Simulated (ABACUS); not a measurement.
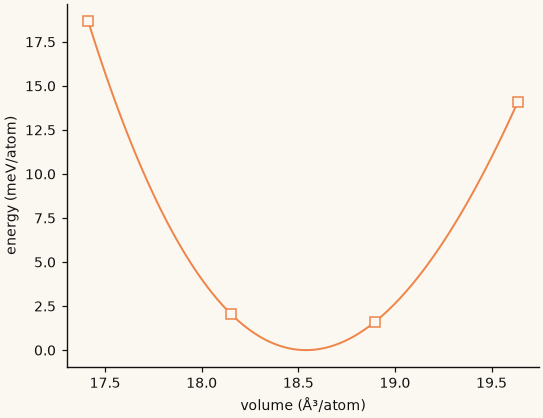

The plot gives the computed energy against volume.

How it was computed, with ABACUS 3.10.1: DFT in plane waves or numerical atomic orbitals with pseudopotentials, no spin polarisation; energies at scaled volumes of the given cell, shape and fractions fixed, counted from the fit's minimum, third-order Birch-Murnaghan fit. Level: WC.

For which of these solids was it computed?
A. Bi, Im-3m (No. 229)
B. Ge, I4_1/amd (No. 141)
C. BeTe, F-43m (No. 216)

Answer. B, Ge: energy from 1.58 meV/atom to 18.69 meV/atom, V0 18.54 Å³/atom, B0 77.6 GPa. The others give: Bi, energy from 0.37 meV/atom to 26.79 meV/atom, V0 30.74 Å³/atom, B0 59.6 GPa; BeTe, energy from 1.16 meV/atom to 47.67 meV/atom, V0 22.16 Å³/atom, B0 60.3 GPa.

For Bi, limits of the calculation: spin-orbit coupling left out, heavy elements.

For Ge, limits of the calculation: shape and atomic fractions are frozen while scaling, which makes layered, chain and framework solids too stiff.

Time and hardware: 14 of the runs behind this (WC equation of state) needed 1.5 s to 2.9 min of wall time each (median 7 s), on 4 MPI ranks of AMD EPYC 9R45 (Zen 5) or Intel Xeon Platinum 8488C (Sapphire Rapids). The hosts were shared with other jobs, which can slow a run.
